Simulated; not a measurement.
# Zone-centre vibrations of AgBr

AgBr (space group F4̄3m, No. 216), with a = 6.029 Å. Zone-centre modes computed with LDA by linear response (a plane-wave cutoff of 420 eV and 8 × 8 × 8 k-points), at the computed lattice constants. Each line is drawn with a width of 12 cm⁻¹, chosen for the plot; the lines are those of transverse modes, and the longitudinal ones of polar modes lie higher.

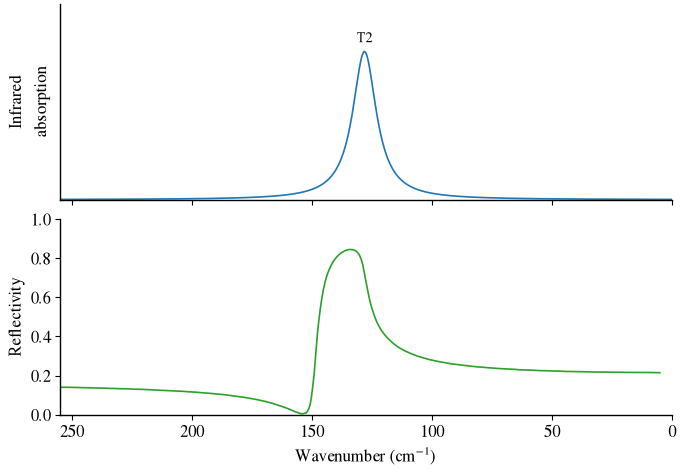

With two atoms in the primitive cell there are 3 optical modes. The two transverse ones lie at 128.0 cm⁻¹; the longitudinal one is lifted by its electric field. The vibrations raise the dielectric constant from 5.50 (electrons alone) to 7.46. By the Lyddane–Sachs–Teller relation the longitudinal partner of the single infrared mode then lies at 149 cm⁻¹. More than 80 % of the light is reflected from about 130 to 140 cm⁻¹: the reststrahlen band. The reflectivity treats each mode as an oscillator whose damping is assumed to be 2 % of its frequency.

AgBr normally takes another structure (Fm3̄m).

Cost of the run (DFPT phonons, LDA, AgBr, 2 atoms, k-mesh 8×8×8, cutoff 420 eV): 35 s of wall time on 2 threads of Arm Neoverse V2, shared host.
